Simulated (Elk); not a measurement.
# Dielectric function of BeTe

BeTe (space group F4̄3m, No. 216), with a = 5.626 Å. The run used PBEsol and spin–orbit coupling in Elk, from independent transitions between the bands, on a mesh of 14 × 14 × 14 k-points, with Lorentzian lines of 0.20 eV full width, widened afterwards by a Gaussian of 0.41 eV to dampen the ripples of the k-mesh.

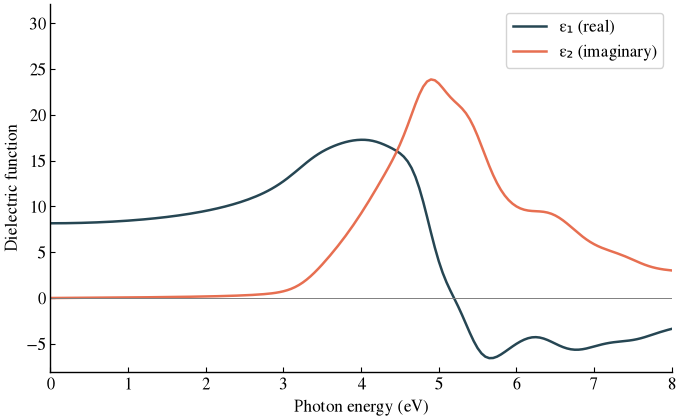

With the ions held still, the dielectric constant at zero frequency is 8.15; its root, 2.85, is the refractive index between the lattice vibrations and the gap. ε₂ is largest at 4.9 eV, where it reaches 23.9. ε₁ turns negative at 5.2 eV. The smallest vertical gap on the mesh is 3.29 eV.

Weak waves in the curves can still stem from the k-mesh. Excitons are missing, so measured absorption is stronger near its onset. Local fields are left out too. The smallest gap of all, 1.57 eV on the mesh, is indirect; the weak absorption that sets in there needs phonons and is missing here. PBEsol as a rule gives too small gaps, so direct absorption probably starts at a higher energy in the real crystal.

Values given without a source come from calculations.

Measured cost of this study's runs, whether or not they are used above (Elk, PBEsol, LAPW, spin-orbit, BeTe, 2 atoms, k-mesh 14×14×14), all on 4 threads of Arm Neoverse V1, shared host:

| run | wall time |
| --- | --- |
| SCF | 2.7 min |
| independent-particle spectrum | 18 s |

Each time is that of one step. Some steps read the files of earlier runs, which need not all be listed here.
